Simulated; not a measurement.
# CBCl2F3: one molecule under many settings

How do the results and run time of CBCl2F3 respond when the settings are drawn wide?

Method: the settings change from run to run; program: unnamed code, Gaussian basis.

### Step 1. The relaxed structure

The geometry comes from an earlier relaxation with PBE0-D4 in a triple-zeta def2 set; it is a stationary point, not always the lowest conformer.

SMILES `FC(F)(F)B(Cl)Cl`, 7 atoms, charge 0, spin multiplicity 1.

Atoms are counted from 1 here; the program's logs count them from 0.

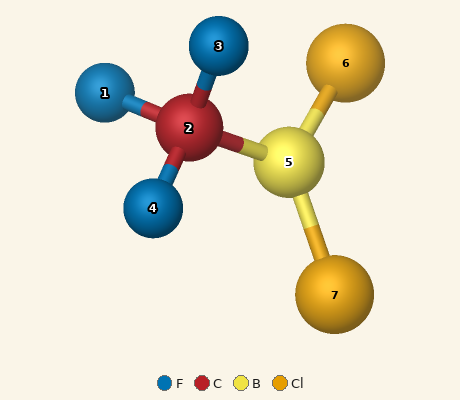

The structure; fluorine blue, carbon red, boron yellow, chlorine amber; atoms are numbered from 1 in the order of the file.

Geometry (Å):

```xyz
7
CBCl2F3
F    -0.5590   -1.3308    0.9436
C     0.3464   -0.5081    0.3880
F     1.0298    0.0723    1.3871
F     1.2083   -1.2686   -0.2922
B    -0.3939    0.6055   -0.5218
Cl   -1.4838    1.6856    0.2639
Cl   -0.0864    0.6761   -2.2145
```

### Step 2. wPBEh/ANO-RCC-VTZP

Options: multiplicity 3.

in.yaml reads:

```yaml
crystal:
  periodic: [false, false, false]
  atoms:
    - {symbol: F, position_ang: [-0.559012, -1.330796, 0.943648]}
    - {symbol: C, position_ang: [0.346384, -0.508107, 0.387972]}
    - {symbol: F, position_ang: [1.029753, 0.072320, 1.387141]}
    - {symbol: F, position_ang: [1.208345, -1.268611, -0.292168]}
    - {symbol: B, position_ang: [-0.393918, 0.605511, -0.521781]}
    - {symbol: Cl, position_ang: [-1.483803, 1.685603, 0.263859]}
    - {symbol: Cl, position_ang: [-0.086448, 0.676080, -2.214472]}
basis:
  gaussian: {orbitals: ANO-RCC-VTZP}
magnetization: {spin_polarized: true, initial_magnetization: 2}
hamiltonian: {xc: {name: wPBEh}}
output: {forces: true}
```

Command:

```bash
$ dft run in.yaml --threads 4 --pin off --events-out ev --progress --plain --max-ram 10444MiB
```

The log of the run, shortened:

```text
Functional definition: wPBEh
  name "wPBEh"
  cite "Heyd, Scuseria & Ernzerhof, J. Chem. Phys. 118, 8207 (2003) doi:10.1063/1.1564060"
  cite "Krukau, Vydrov, Izmaylov & Scuseria, J. Chem. Phys. 125, 224106 (2006) doi:10.1063/1.2404663"
  cite "Heyd & Scuseria, J. Chem. Phys. 120, 7274 (2004) doi:10.1063/1.1668634"
  cite "Ernzerhof & Perdew, J. Chem. Phys. 109, 3313 (1998) doi:10.1063/1.476928"
  cite "Perdew, Burke & Ernzerhof, Phys. Rev. Lett. 77, 3865 (1996) doi:10.1103/PhysRevLett.77.3865"
  parent pbe
[...]
1862 factors; their error is unknown
80 factors; integrals over basis functions are off by at most 6.9e-6 eV
[...]
mean field -34981.21987126 eV, -1285.5361191463 hartree, gradient 6.2e-6 eV, S^2 2.006155; 8 other end points of the search recorded, 0 dependent functions left out
[...]
reference -34981.21993792 eV, -1285.5361215960 hartree; 37, 35 occupied and 181, 183 virtual orbitals, 1862 factors
Total energy: -34981.21993792 eV, -1285.5361215960 hartree
Relativity: scalar
Atom 0 at    -0.559012    -1.330796     0.943648 Å, force     0.078594     0.171835     0.072711 eV/Å
Atom 1 at     0.346384    -0.508107     0.387972 Å, force     0.932474    -1.296054     0.813085 eV/Å
Atom 2 at     1.029753     0.072320     1.387141 Å, force    -0.241088    -0.044269    -0.053747 eV/Å
Atom 3 at     1.208345    -1.268611    -0.292168 Å, force    -0.410844     0.456520    -0.031812 eV/Å
Atom 4 at    -0.393918     0.605511    -0.521781 Å, force    -0.413168     0.814217    -0.828958 eV/Å
Atom 5 at    -1.483803     1.685603     0.263859 Å, force    -0.520343     0.331149     1.032929 eV/Å
Atom 6 at    -0.086448     0.676080    -2.214472 Å, force     0.574376    -0.433398    -1.004208 eV/Å
Dipole moment:    -0.057293     0.090775    -0.089060 e Å
```

Run time: 33 s. Hardware: 4 threads of Arm Neoverse V2, shared host; peak memory 1.4 GiB.

Largest force 1.792 eV/Å, dipole 0.67 D, ⟨S²⟩ 2.006.

### Step 3. wB97X/cc-pVTZ-DK

Options: atoms shaken by 0.03 Å, a grid of angular degree 23, finite nuclei, a point charge of -1.00 e beside it.

in.yaml reads:

```yaml
crystal:
  periodic: [false, false, false]
  atoms:
    - {symbol: F, position_ang: [-0.536706, -1.335790, 0.927935]}
    - {symbol: C, position_ang: [0.372361, -0.533223, 0.401841]}
    - {symbol: F, position_ang: [1.066853, 0.047883, 1.349579]}
    - {symbol: F, position_ang: [1.137878, -1.243269, -0.266124]}
    - {symbol: B, position_ang: [-0.464680, 0.668820, -0.567172]}
    - {symbol: Cl, position_ang: [-1.528078, 1.700576, 0.333855]}
    - {symbol: Cl, position_ang: [-0.052454, 0.662447, -2.217976]}
basis:
  gaussian: {orbitals: cc-pVTZ-DK, final_grid: {core_spheres: 8, valence_spheres: 7, degree: 23}, nuclear_model: gaussian, point_charges: [{charge: -1.00, position_ang: [4.161, 0.919, -0.725]}]}
hamiltonian: {xc: {name: wB97X}}
```

Same command.

The log of the run, shortened:

```text
Functional definition: wB97X
  name "wB97X"
  cite "Chai & Head-Gordon, J. Chem. Phys. 128, 084106 (2008) doi:10.1063/1.2834918"
  cite "Becke, J. Chem. Phys. 107, 8554 (1997) doi:10.1063/1.475007"
[...]
  # The coefficients of nought are those of the uniform gas.
[...]
      + exact_x_lr(omega)
[...]
      + integral(e_c_pw_opposite_spin*poly(b97_u_opposite, 1, cos1, cos2, cos3, cos4))
1390 factors; their error is unknown
238 factors; integrals over basis functions are off by at most 3.1e-5 eV
[...]
mean field -34998.77071628 eV, -1286.1811008044 hartree, gradient 2.0e-5 eV, S^2 0.000000; 0 other end points of the search recorded, 0 dependent functions left out
reference -34998.77068717 eV, -1286.1810997348 hartree; 36, 36 occupied and 182, 182 virtual orbitals, 1390 factors
Total energy: -34998.77068717 eV, -1286.1810997348 hartree
Relativity: scalar
```

Wall time 2.8 s (4 threads of Arm Neoverse V2, shared host); peak memory 0.53 GiB.

### Step 4. wB97X/aug-pcseg-2

Options: charge -1, multiplicity 2, coordinates scaled by 1.05, a grid of angular degree 23.

in.yaml reads:

```yaml
crystal:
  periodic: [false, false, false]
  atoms:
    - {symbol: F, position_ang: [-0.586962, -1.397336, 0.990830]}
    - {symbol: C, position_ang: [0.363703, -0.533513, 0.407371]}
    - {symbol: F, position_ang: [1.081241, 0.075936, 1.456498]}
    - {symbol: F, position_ang: [1.268762, -1.332041, -0.306777]}
    - {symbol: B, position_ang: [-0.413614, 0.635787, -0.547870]}
    - {symbol: Cl, position_ang: [-1.557993, 1.769883, 0.277052]}
    - {symbol: Cl, position_ang: [-0.090770, 0.709884, -2.325195]}
basis:
  gaussian: {orbitals: aug-pcseg-2, final_grid: {core_spheres: 8, valence_spheres: 7, degree: 23}}
total_charge: -1
magnetization: {spin_polarized: true, initial_magnetization: 1}
hamiltonian: {xc: {name: wB97X}}
```

The command is unchanged.

The log of the run, shortened:

```text
Functional definition: wB97X
  name "wB97X"
  cite "Chai & Head-Gordon, J. Chem. Phys. 128, 084106 (2008) doi:10.1063/1.2834918"
  cite "Becke, J. Chem. Phys. 107, 8554 (1997) doi:10.1063/1.475007"
[...]
  # The coefficients of nought are those of the uniform gas.
[...]
      + exact_x_lr(omega)
[...]
      + integral(e_c_pw_opposite_spin*poly(b97_u_opposite, 1, cos1, cos2, cos3, cos4))
1645 factors; their error is unknown
531 factors; integrals over basis functions are off by at most 2.2e-5 eV
[...]
mean field -34915.08546915 eV, -1283.1057246965 hartree, gradient 4.4e-5 eV, S^2 0.756648; 0 other end points of the search recorded, 0 dependent functions left out
reference -34915.08542178 eV, -1283.1057229555 hartree; 37, 36 occupied and 293, 294 virtual orbitals, 1645 factors
Total energy: -34915.08542178 eV, -1283.1057229555 hartree
```

Run time: 17 s. Hardware: 4 threads of Arm Neoverse V2, shared host; peak memory 2 GiB.

⟨S²⟩ 0.757.

### Step 5. BHLYP/def2-mTZVP

Options: atoms shaken by 0.15 Å.

in.yaml reads:

```yaml
crystal:
  periodic: [false, false, false]
  atoms:
    - {symbol: F, position_ang: [-0.810749, -0.970647, 0.991428]}
    - {symbol: C, position_ang: [0.464468, -0.502346, 0.376784]}
    - {symbol: F, position_ang: [1.036321, 0.041083, 1.297007]}
    - {symbol: F, position_ang: [0.844865, -1.128521, -0.200141]}
    - {symbol: B, position_ang: [-0.446915, 0.932576, -0.361848]}
    - {symbol: Cl, position_ang: [-1.401503, 1.713240, 0.196855]}
    - {symbol: Cl, position_ang: [0.026582, 0.262000, -2.238316]}
basis:
  gaussian: {orbitals: def2-mTZVP}
hamiltonian: {xc: {name: BHLYP}}
output: {forces: true}
```

Launched as before.

The log of the run, shortened:

```text
Functional definition: BHLYP
  name "BHLYP"
  cite "Becke, J. Chem. Phys. 98, 1372 (1993) doi:10.1063/1.464304"
  cite "Becke, Phys. Rev. A 38, 3098 (1988) doi:10.1103/PhysRevA.38.3098"
  cite "Lee, Yang & Parr, Phys. Rev. B 37, 785 (1988) doi:10.1103/PhysRevB.37.785"
[...]
1156 factors; integrals over basis functions are off by at most 7.6e-4 eV
[...]
mean field -34897.87755478 eV, -1282.4733455070 hartree, gradient 1.0e-5 eV, S^2 0.000000; 0 other end points of the search recorded, 0 dependent functions left out
[...]
reference -34897.87771399 eV, -1282.4733513582 hartree; 36, 36 occupied and 103, 103 virtual orbitals, 1156 factors
Total energy: -34897.87771399 eV, -1282.4733513582 hartree
Atom 0 at    -0.810749    -0.970647     0.991428 Å, force     0.396648    -1.389857     0.462155 eV/Å
Atom 1 at     0.464468    -0.502346     0.376784 Å, force   -34.625998    45.729263    31.479501 eV/Å
Atom 2 at     1.036321     0.041083     1.297007 Å, force     5.966698     1.988244     7.683808 eV/Å
Atom 3 at     0.844865    -1.128521    -0.200141 Å, force    27.545286   -44.594804   -38.256657 eV/Å
Atom 4 at    -0.446915     0.932576    -0.361848 Å, force    18.494457   -17.990757   -10.928529 eV/Å
Atom 5 at    -1.401503     1.713240     0.196855 Å, force   -16.730092    14.525428     9.169895 eV/Å
Atom 6 at     0.026582     0.262000    -2.238316 Å, force    -1.046998     1.732483     0.389827 eV/Å
Dipole moment:     0.091816     0.342146     0.332932 e Å
```

It took 2.3 s on 4 threads of Arm Neoverse V2, shared host.

Largest force 65.430 eV/Å, dipole 2.34 D.

### Step 6. B3LYP/6-31G*

Set apart from the defaults: atoms shaken by 0.15 Å, density fitting with def2-universal-jkfit, D3(BJ) with three-body dispersion.

in.yaml reads:

```yaml
crystal:
  periodic: [false, false, false]
  atoms:
    - {symbol: F, position_ang: [-0.641752, -1.108322, 0.675881]}
    - {symbol: C, position_ang: [0.414221, -0.536377, 0.311767]}
    - {symbol: F, position_ang: [0.989403, -0.077128, 1.220574]}
    - {symbol: F, position_ang: [1.173734, -1.032354, -0.239403]}
    - {symbol: B, position_ang: [-0.338986, 0.652145, -0.381325]}
    - {symbol: Cl, position_ang: [-1.389156, 1.531878, 0.235283]}
    - {symbol: Cl, position_ang: [-0.011072, 0.645211, -2.257998]}
basis:
  gaussian: {orbitals: "6-31G*", fitting: {mean_field: def2-universal-jkfit}}
hamiltonian: {xc: {name: B3LYP}, dispersion: d3bjatm}
```

The command is unchanged.

The log of the run, shortened:

```text
Functional definition: B3LYP
  name "B3LYP"
  cite "Stephens, Devlin, Chabalowski & Frisch, J. Phys. Chem. 98, 11623 (1994) doi:10.1021/j100096a001"
  cite "Becke, Phys. Rev. A 38, 3098 (1988) doi:10.1103/PhysRevA.38.3098"
  cite "Lee, Yang & Parr, Phys. Rev. B 37, 785 (1988) doi:10.1103/PhysRevB.37.785"
  cite "Vosko, Wilk & Nusair, Can. J. Phys. 58, 1200 (1980) doi:10.1139/p80-159"
[...]
637 factors; integrals over basis functions are off by at most 8.1e-2 eV
[...]
mean field -34903.88146770 eV, -1282.6939852374 hartree, gradient 2.4e-5 eV, S^2 0.000000; 0 other end points of the search recorded, 0 dependent functions left out
reference -34903.88164878 eV, -1282.6939918919 hartree; 36, 36 occupied and 77, 77 virtual orbitals, 637 factors
Total energy: -34904.21629227 eV, -1282.7062898135 hartree
```

It took 1 s on 4 threads of Arm Neoverse V2, shared host.

### Step 7. BCCD(T)/STO-3G

Options: a point charge of 2.00 e beside it, correlated electrons set to outside_noble_gas.

in.yaml reads:

```yaml
crystal:
  periodic: [false, false, false]
  atoms:
    - {symbol: F, position_ang: [-0.559012, -1.330796, 0.943648]}
    - {symbol: C, position_ang: [0.346384, -0.508107, 0.387972]}
    - {symbol: F, position_ang: [1.029753, 0.072320, 1.387141]}
    - {symbol: F, position_ang: [1.208345, -1.268611, -0.292168]}
    - {symbol: B, position_ang: [-0.393918, 0.605511, -0.521781]}
    - {symbol: Cl, position_ang: [-1.483803, 1.685603, 0.263859]}
    - {symbol: Cl, position_ang: [-0.086448, 0.676080, -2.214472]}
basis:
  gaussian: {orbitals: STO-3G, point_charges: [{charge: 2.00, position_ang: [5.790, -0.992, 0.214]}]}
hamiltonian: {xc: {name: HF}}
correlation: {method: bccd_t, electrons: outside_noble_gas}
```

The command is unchanged.

The log of the run, shortened:

```text
Functional definition: HF
  name "HF"
  cite "Fock, Z. Phys. 61, 126 (1930) doi:10.1007/BF01340294"
  parent pbe
[...]
564 factors; integrals over basis functions are off by at most 5.2e-5 eV
[...]
mean field -34426.04867923 eV, -1265.1339541477 hartree, gradient 2.2e-6 eV, S^2 0.000000; 0 other end points of the search recorded, 0 dependent functions left out
15 core orbitals not correlated: weight in the atoms' cores, before any rotation towards them, 1.000 or more for the frozen orbitals, at most 0.000 for the correlated occupied ones
reference -34426.04867923 eV, -1265.1339541477 hartree; 21, 21 occupied and 7, 7 virtual orbitals, 564 factors
second order -3.96791753 eV of doubles, -0.00000000 eV of singles
cycle   1  -4.47400547 eV  change   -5.1e-1 eV  update   9.1e-2
[...]
cycle  10  -4.79482655 eV  change   -2.8e-6 eV  update   9.8e-6
perturbative correction -0.24438004 eV, -0.0089808009 hartree
Total energy: -34431.08788582 eV, -1265.3191415744 hartree
```

Wall time 0.35 s (4 threads of Arm Neoverse V2, shared host).

### Step 8. HSE06/ANO-RCC-VTZP

Options: charge +1, multiplicity 2.

Changes to in.yaml since step 7:

```diff
@@ -11,4 +11,6 @@
 basis:
-  gaussian: {orbitals: STO-3G, point_charges: [{charge: 2.00, position_ang: [5.790, -0.992, 0.214]}]}
-hamiltonian: {xc: {name: HF}}
-correlation: {method: bccd_t, electrons: outside_noble_gas}
+  gaussian: {orbitals: ANO-RCC-VTZP}
+total_charge: 1
+magnetization: {spin_polarized: true, initial_magnetization: 1}
+hamiltonian: {xc: {name: HSE06}}
+output: {forces: true}
```

Launched as before.

The log of the run, shortened:

```text
Functional definition: HSE06
  name "HSE06"
  cite "Heyd, Scuseria & Ernzerhof, J. Chem. Phys. 118, 8207 (2003) doi:10.1063/1.1564060"
  cite "Krukau, Vydrov, Izmaylov & Scuseria, J. Chem. Phys. 125, 224106 (2006) doi:10.1063/1.2404663"
  cite "Heyd & Scuseria, J. Chem. Phys. 120, 7274 (2004) doi:10.1063/1.1668634"
  cite "Ernzerhof & Perdew, J. Chem. Phys. 109, 3313 (1998) doi:10.1063/1.476928"
  cite "Perdew, Burke & Ernzerhof, Phys. Rev. Lett. 77, 3865 (1996) doi:10.1103/PhysRevLett.77.3865"
  parent pbe
[...]
  # The whole range is PBE's own exchange, as in plane waves. The composition of these papers is wPBEh.
[...]
1862 factors; their error is unknown
80 factors; integrals over basis functions are off by at most 6.9e-6 eV
[...]
mean field -34971.66415670 eV, -1285.1849531135 hartree, gradient 1.5e-5 eV, S^2 0.754552; 6 other end points of the search recorded, 0 dependent functions left out
[...]
reference -34971.66421199 eV, -1285.1849551454 hartree; 36, 35 occupied and 182, 183 virtual orbitals, 1862 factors
Total energy: -34971.66421199 eV, -1285.1849551454 hartree
Relativity: scalar
Atom 0 at    -0.559012    -1.330796     0.943648 Å, force     0.143221     1.171708    -0.991241 eV/Å
Atom 1 at     0.346384    -0.508107     0.387972 Å, force     2.536554    -3.877275     3.246910 eV/Å
Atom 2 at     1.029753     0.072320     1.387141 Å, force    -0.814462     0.299103    -1.255917 eV/Å
Atom 3 at     1.208345    -1.268611    -0.292168 Å, force    -0.936797     1.073828    -0.012199 eV/Å
Atom 4 at    -0.393918     0.605511    -0.521781 Å, force    -1.736408     2.550996    -2.018965 eV/Å
Atom 5 at    -1.483803     1.685603     0.263859 Å, force     0.509048    -0.680427     0.311418 eV/Å
Atom 6 at    -0.086448     0.676080    -2.214472 Å, force     0.298844    -0.537934     0.719994 eV/Å
Dipole moment:    -0.325777     0.489328    -0.390778 e Å
```

Wall time 36 s (4 threads of Arm Neoverse V2, shared host); peak memory 1.3 GiB.

Largest force 5.658 eV/Å, ⟨S²⟩ 0.755.

### Step 9. RPBE/ANO-RCC-VTZP

This run has atoms shaken by 0.08 Å, density fitting with def2-universal-jkfit, a grid of angular degree 11, high accuracy.

in.yaml reads:

```yaml
crystal:
  periodic: [false, false, false]
  atoms:
    - {symbol: F, position_ang: [-0.507609, -1.395175, 0.962071]}
    - {symbol: C, position_ang: [0.431616, -0.630915, 0.246192]}
    - {symbol: F, position_ang: [0.940025, -0.069116, 1.326354]}
    - {symbol: F, position_ang: [1.238225, -1.241937, -0.254613]}
    - {symbol: B, position_ang: [-0.470077, 0.525393, -0.640131]}
    - {symbol: Cl, position_ang: [-1.393836, 1.752058, 0.318183]}
    - {symbol: Cl, position_ang: [-0.250752, 0.690332, -2.200406]}
basis:
  gaussian: {orbitals: ANO-RCC-VTZP, fitting: {mean_field: def2-universal-jkfit}, final_grid: {core_spheres: 5, valence_spheres: 4, degree: 11}}
hamiltonian: {xc: {name: RPBE}}
accuracy: high
```

Same command.

The log of the run, shortened:

```text
Functional definition: RPBE
  name "RPBE"
  cite "Hammer, Hansen & Nørskov, Phys. Rev. B 59, 7413 (1999) doi:10.1103/PhysRevB.59.7413"
  cite "Perdew, Burke & Ernzerhof, Phys. Rev. Lett. 77, 3865 (1996) doi:10.1103/PhysRevLett.77.3865"
[...]
637 factors; integrals over basis functions are off by at most 9.2e-1 eV
[...]
mean field -34996.92572770 eV, -1286.1132987248 hartree, gradient 2.1e-8 eV, S^2 0.000000; 0 other end points of the search recorded, 0 dependent functions left out
reference -34996.92573218 eV, -1286.1132988894 hartree; 36, 36 occupied and 182, 182 virtual orbitals, 637 factors
Total energy: -34996.92573218 eV, -1286.1132988894 hartree
Relativity: scalar
```

Wall time 2.4 s (4 threads of Arm Neoverse V2, shared host).

### Step 10. PBE0/def2-mTZVPP

Set apart from the defaults: unrestricted orbitals, finite nuclei, D3(BJ) dispersion, the search for lower states set to off.

in.yaml reads:

```yaml
crystal:
  periodic: [false, false, false]
  atoms:
    - {symbol: F, position_ang: [-0.559012, -1.330796, 0.943648]}
    - {symbol: C, position_ang: [0.346384, -0.508107, 0.387972]}
    - {symbol: F, position_ang: [1.029753, 0.072320, 1.387141]}
    - {symbol: F, position_ang: [1.208345, -1.268611, -0.292168]}
    - {symbol: B, position_ang: [-0.393918, 0.605511, -0.521781]}
    - {symbol: Cl, position_ang: [-1.483803, 1.685603, 0.263859]}
    - {symbol: Cl, position_ang: [-0.086448, 0.676080, -2.214472]}
basis:
  gaussian: {orbitals: def2-mTZVPP, nuclear_model: gaussian}
magnetization: {spin_polarized: true, initial_magnetization: 0}
hamiltonian: {xc: {name: PBE0}, dispersion: d3bj}
scf: {lower_state_search: off}
output: {forces: true}
```

Launched as before.

The log of the run, shortened:

```text
Functional definition: PBE0
  name "PBE0"
  cite "Adamo & Barone, J. Chem. Phys. 110, 6158 (1999) doi:10.1063/1.478522"
  cite "Perdew, Burke & Ernzerhof, Phys. Rev. Lett. 77, 3865 (1996) doi:10.1103/PhysRevLett.77.3865"
  parent pbe
[...]
1389 factors; their error is unknown
[...]
mean field -34897.96876036 eV, -1282.4766972503 hartree, gradient 2.0e-6 eV, S^2 0.000000; 0 other end points of the search recorded, 0 dependent functions left out
[...]
reference -34897.96878406 eV, -1282.4766981214 hartree; 36, 36 occupied and 128, 128 virtual orbitals, 1389 factors
Total energy: -34898.12349740 eV, -1282.4823837319 hartree
Atom 0 at    -0.559012    -1.330796     0.943648 Å, force    -0.102002    -0.079870     0.054832 eV/Å
Atom 1 at     0.346384    -0.508107     0.387972 Å, force    -0.053182     0.086494    -0.078552 eV/Å
Atom 2 at     1.029753     0.072320     1.387141 Å, force     0.066904     0.069399     0.102567 eV/Å
Atom 3 at     1.208345    -1.268611    -0.292168 Å, force     0.086312    -0.072128    -0.082229 eV/Å
Atom 4 at    -0.393918     0.605511    -0.521781 Å, force     0.046954    -0.069691     0.051506 eV/Å
Atom 5 at    -1.483803     1.685603     0.263859 Å, force    -0.064872     0.064442     0.048106 eV/Å
Atom 6 at    -0.086448     0.676080    -2.214472 Å, force     0.019886     0.001355    -0.096230 eV/Å
Dipole moment:    -0.130284     0.208491    -0.190816 e Å
Checks for a lower state left out: stability, starts, cluster_reference, orbital_swaps, neighbouring_geometries, increment
```

Run time: 3 s. Hardware: 4 threads of Arm Neoverse V2, shared host; peak memory 0.56 GiB.

Largest force 0.141 eV/Å, dipole 1.49 D, ⟨S²⟩ 0.000.

### Step 11. All runs side by side

| level | charge | multiplicity | geometry | functions | energy (eV) | time |
| --- | --- | --- | --- | --- | --- | --- |
| wPBEh/ANO-RCC-VTZP | 0 | 3 | relaxed | 218 | -34981.220 | 33 s |
| wB97X/cc-pVTZ-DK | 0 | 1 | shaken, point charge | 218 | -34998.771 | 2.8 s |
| wB97X/aug-pcseg-2 | -1 | 2 | scaled | 330 | -34915.085 | 17 s |
| BHLYP/def2-mTZVP | 0 | 1 | shaken | 139 | -34897.878 | 2.3 s |
| B3LYP/6-31G* | 0 | 1 | shaken | 113 | -34904.216 | 1 s |
| BCCD(T)/STO-3G | 0 | 1 | relaxed, point charge | 43 | -34431.088 | 0.35 s |
| HSE06/ANO-RCC-VTZP | 1 | 2 | relaxed | 218 | -34971.664 | 36 s |
| RPBE/ANO-RCC-VTZP | 0 | 1 | shaken | 218 | -34996.926 | 2.4 s |
| PBE0/def2-mTZVPP | 0 | 1 | relaxed | 164 | -34898.123 | 3 s |

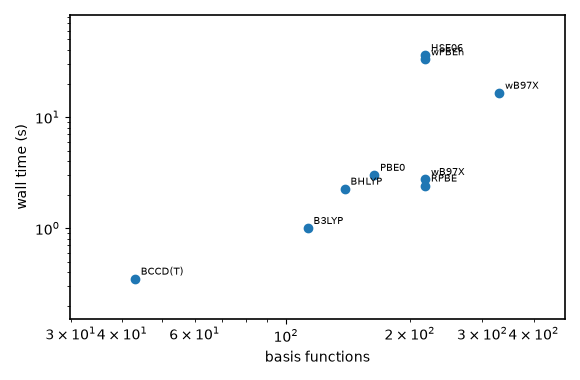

Wall time against the number of basis functions (shared host).

### Step 12. Outcome

```
quantity                     value
    runs                         9
quickest    BCCD(T)/STO-3G, 0.35 s
 slowest  HSE06/ANO-RCC-VTZP, 36 s
```

**Reading.** The runs differ in state or geometry as well as level, so their energies can't be set against each other. Run time spans a factor of 103, from BCCD(T)/STO-3G to HSE06/ANO-RCC-VTZP. The jobs differ in tasks and options as well as level. At the PBE0-D4/def2-TZVP geometry and in the same state, the sound runs without point charges leave forces up to 0.14 eV/Å (PBE0/def2-mTZVPP), against 65.4 eV/Å where the atoms were moved.
